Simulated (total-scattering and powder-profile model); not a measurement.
# What X-rays and neutrons weigh differently in TiAu

TiAu in the cubic space group Pm3̄m; a = 3.254 Å. Both functions were computed from this structure, cut at Q = 40 Å⁻¹.

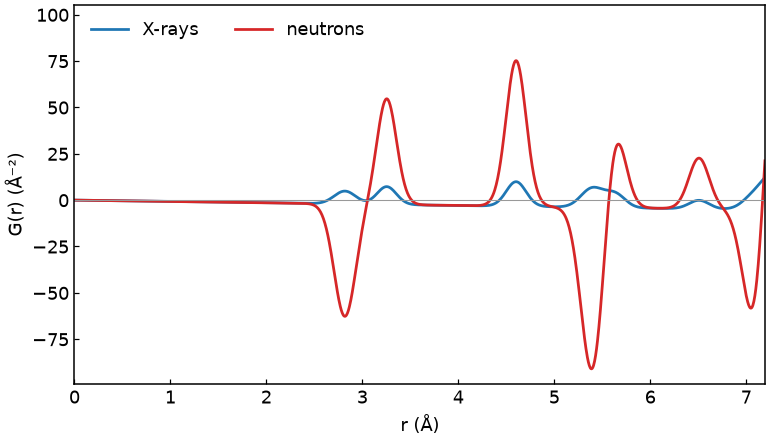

Every pair of atoms contributes at the same distance to both curves, but not with the same weight, since it counts by the product of what both atoms scatter. Au–Au pairs, nearest at 3.25 Å, have a weight of 2.45 with X-rays and 13.25 with neutrons (1 would be a pair of average scatterers). X-rays weigh atoms by their electrons (Au 79 and Ti 22), neutrons by nuclear scattering lengths (Au 7.6 fm and Ti −3.4 fm).
